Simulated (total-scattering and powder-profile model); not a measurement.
# Reading crystallite size from peak widths: NaCoO₂

NaCoO₂, trigonal, space group R3̄m (No. 166), a = 2.881 Å and c = 15.440 Å (computed by DFT). The lines were simulated for Cu Kα₁ and Kα₂ radiation with everything equal but the crystallites: large ones, ones of 8 nm and 5 nm, and ones with a microstrain of 0.4 %. The left panel shows the shape that the simulation gives one line, without its neighbours; the right one shows the widths of all lines. All widths are those of the Kα₁ line alone; the Kα₂ line beside it widens the peak that is measured.

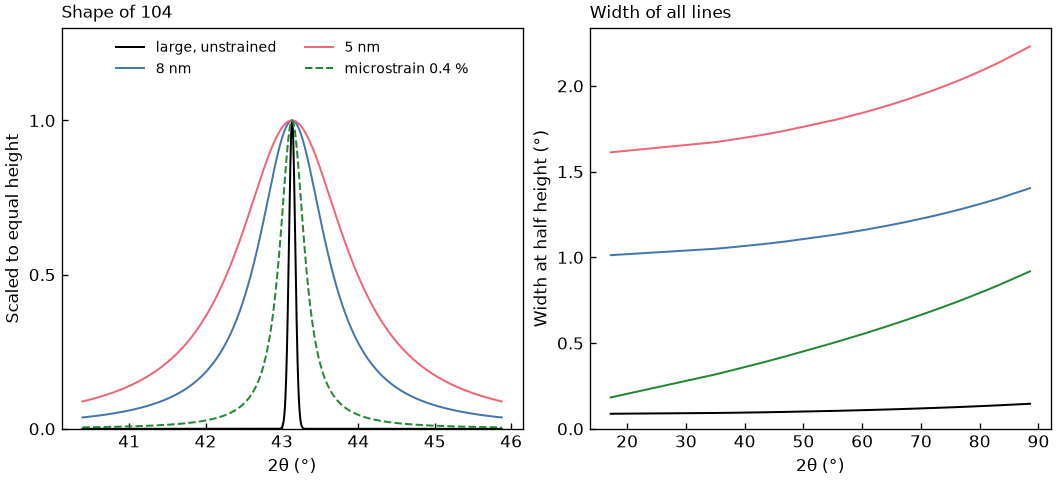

(104) at 43.1° is 0.096° wide for large, unstrained crystallites, which is the instrument's share, and 1.715° for crystallites of 5 nm. Scherrer's formula D = 0.9λ/(β cos θ), with the difference of 1.619° as β, gives 5.3 nm, close to the 5 nm put in. Microstrain, a spread of the lattice constants, broadens lines by 4ε tan θ and so acts most at high angles (0.183° to 0.919° wide over this range at 0.4 %), while the size broadens them by 1/cos θ, nearly evenly at low angles. That difference tells the two apart.
